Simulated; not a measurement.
# Vibrational spectrum of crystalline LuAs

LuAs in the cubic space group Fm3̄m; a = 5.610 Å. The plot shows phonons computed with PBEsol from force constants that density-functional perturbation theory gave on 4 × 4 × 4 wavevectors, at the computed lattice constants.

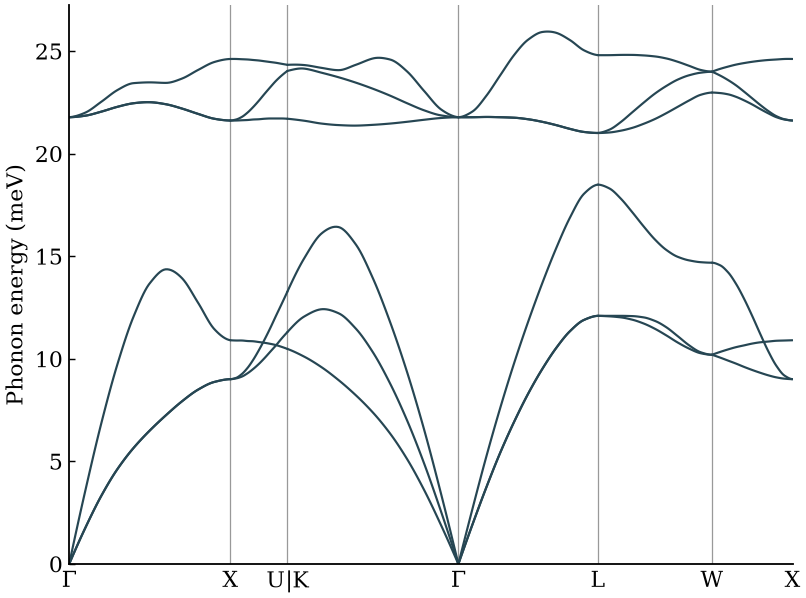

Six branches are drawn, three for each of the two atoms of the primitive cell. The top of the dispersion is 25.9 meV, reached between L and Γ, about 40 % of the way from L. A gap from 18.5 to 21.0 meV parts the acoustic from the optical branches on these lines. Along Γ–X, for example, the two lowest branches coincide: they are the transverse acoustic pair, which reaches 9.0 meV at X. The slopes of the acoustic branches next to Γ give speeds of sound towards X of 2.4 km/s for the two transverse waves and 4.8 km/s for the longitudinal one.

Measured cost: 19 min on 4 threads of Arm Neoverse V1, shared host (DFPT phonons and electron-phonon coupling, PBEsol, LuAs, 2 atoms, k-mesh 12×12×12, cutoff 420 eV, q-mesh 4×4×4, dense mesh 16×16×16).
